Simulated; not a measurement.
# Charge states of V_N in AlN

An N vacancy (V_N) in AlN (P6₃mc), in a supercell of 72 atoms, by r²SCAN. Zero on the horizontal axis is the valence edge.

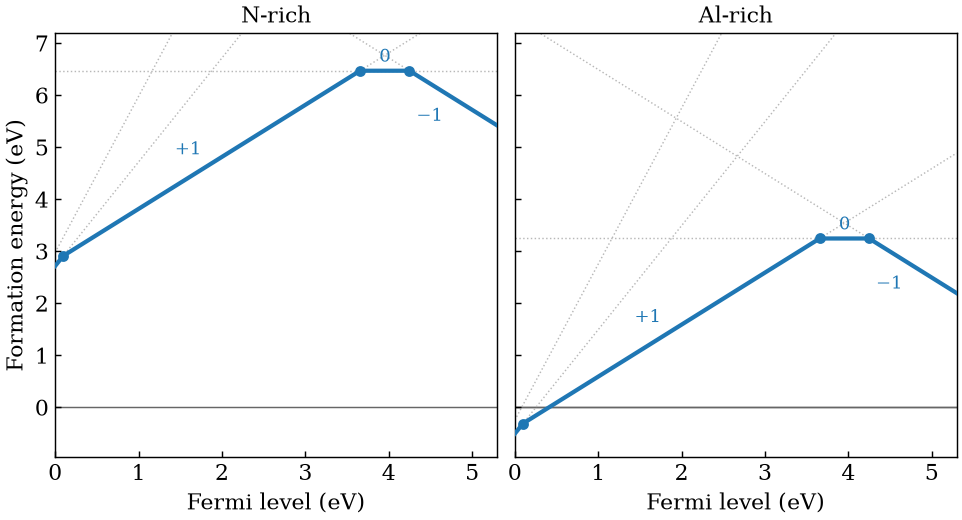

As the Fermi level rises through the gap, the lowest state goes +2 → +1 → 0 → −1. The transition levels are ε(+2/+1) = 0.10 eV, ε(+1/0) = 3.66 eV and ε(0/−1) = 4.25 eV above the valence edge. ε(+2/+1) lies so close to a band edge that a cell of 72 atoms can't tell it from a shallow level. Going from N-rich to Al-rich conditions lowers all formation energies by 3.22 eV and leaves the transition levels where they are. Dotted lines continue the other charge states. Under Al-rich conditions the energy falls below zero for some positions of the Fermi level, where the crystal would take up the defect by itself. Compounds other than the host aren't considered in these limits. Charge states from +3 to −1 were run. Charged states carry corrections for the periodic images and the potential's zero, of up to 1.77 eV. The gap is 5.30 eV in r²SCAN, as a rule still less than the measured one.

Unless a measurement is named, the values are calculated.

Measured cost of this study's runs, whether or not they are used above, all on 4 threads of Arm Neoverse V1, shared host:

| run | level | formula | atoms | charge | k-mesh | cutoff | runs | wall time |
| --- | --- | --- | --- | --- | --- | --- | --- | --- |
| SCF | r2SCAN | AlN | 4 | 0 | 10×10×6 | 500 eV | 1 | 1.5 s |
| SCF | r2SCAN | AlN | 72 | 0 | 1×1×1 | 500 eV | 1 | 9.6 s |
| relaxation of atoms | r2SCAN | AlN | 72 | 0 | 1×1×1 | 500 eV | 2 | 24 to 51 s each |
| relaxation of atoms | r2SCAN | Al36N35 | 71 | -1 to +3 | 1×1×1 | 500 eV | 3 | 65 s to 1.9 min each |
| relaxation of atoms | r2SCAN, spin-polarised | Al36N35 | 71 | -1 to +2 | 1×1×1 | 500 eV | 3 | 3.9 to 10 min each |
| relaxation of atoms and bands | r2SCAN | AlN | 4 | 0 | 3×3×2 | 500 eV | 1 | 5.5 s |
| SCF, from a saved state | r2SCAN | Al36N35 | 71 | -1 to +3 | 2×2×2 | 500 eV | 3 | 70 to 75 s each |
| SCF, from a saved state | r2SCAN, spin-polarised | Al36N35 | 71 | 0 | 2×2×2 | 500 eV | 5 | 3 to 23 min each |
| SCF and fields at the nuclei, from a saved state | r2SCAN, spin-polarised | Al36N35 | 71 | -1 to +2 | 2×2×2 | 500 eV | 3 | 3.2 to 3.3 min each |
| SCF and bands | r2SCAN | AlN | 4 | 0 | 6×6×4 | 500 eV | 1 | 3.6 s |
| place-levels (post-processing) | r2SCAN | Al36N35 | 71 | 0 | – | – | 1 | 0.81 s |

Each time is that of one step. Some steps read the files of earlier runs, which need not all be listed here.
